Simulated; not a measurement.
# CaS: from ε₂ to the dielectric constant ε∞

Oldhamite (CaS), space group Fm3̄m (No. 225), a = 5.686 Å. The response was computed with r²SCAN, for independent particles, on a mesh of 10 × 10 × 10 k-points with the bands interpolated in between, with Gaussian lines of 0.17 eV full width.

All transitions between bands add to the electrons' share of the dielectric constant, ε∞, each weighted by the inverse of its energy.

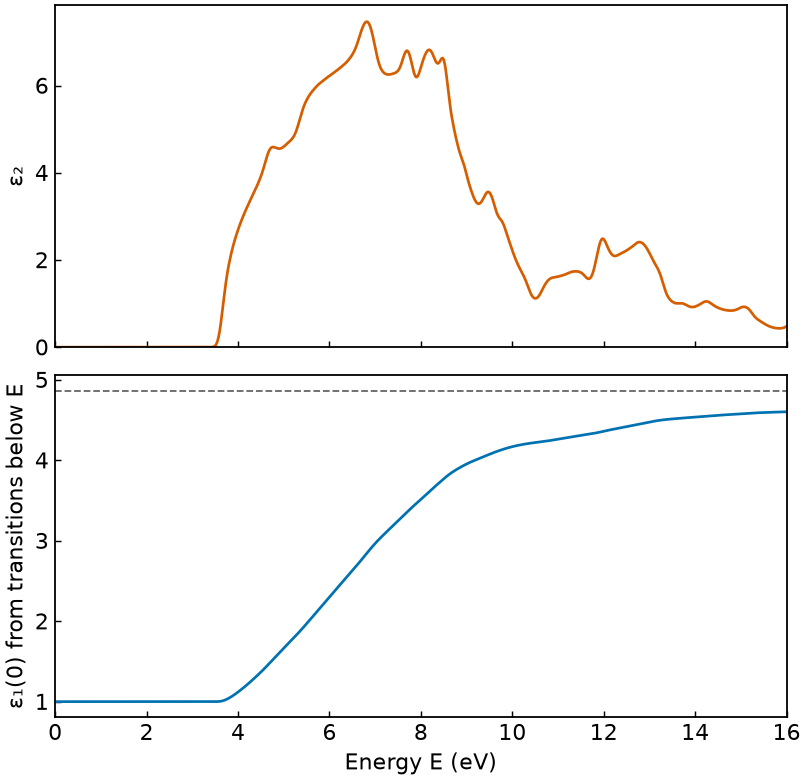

The lower curve adds up the transitions by ε₁(0) = 1 + (2/π) ∫ ε₂(E)/E dE, from zero to the energy on the axis. The dashed line marks where the run's own curve of ε₁ starts, 4.86. Half of what exceeds 1 is reached at 6.9 eV; transitions above 10 eV add 0.69. The integral ends at 4.60, so a small part comes from transitions beyond the plot. Weighted with E instead of 1/E, the same integral counts electrons: up to 16 eV it comes to 7.0 electrons for each CaS.

Local fields, left out here, as a rule lower ε∞. Excitons are missing, so measured absorption is stronger near its onset. r²SCAN as a rule gives too small a gap, and with it too large a dielectric constant.

Run time: 10 s on 4 threads of Arm Neoverse V1, shared host (SCF, optical response and bands, r2SCAN, CaS, 2 atoms, k-mesh 7×7×7, cutoff 500 eV, dense mesh 10×10×10).
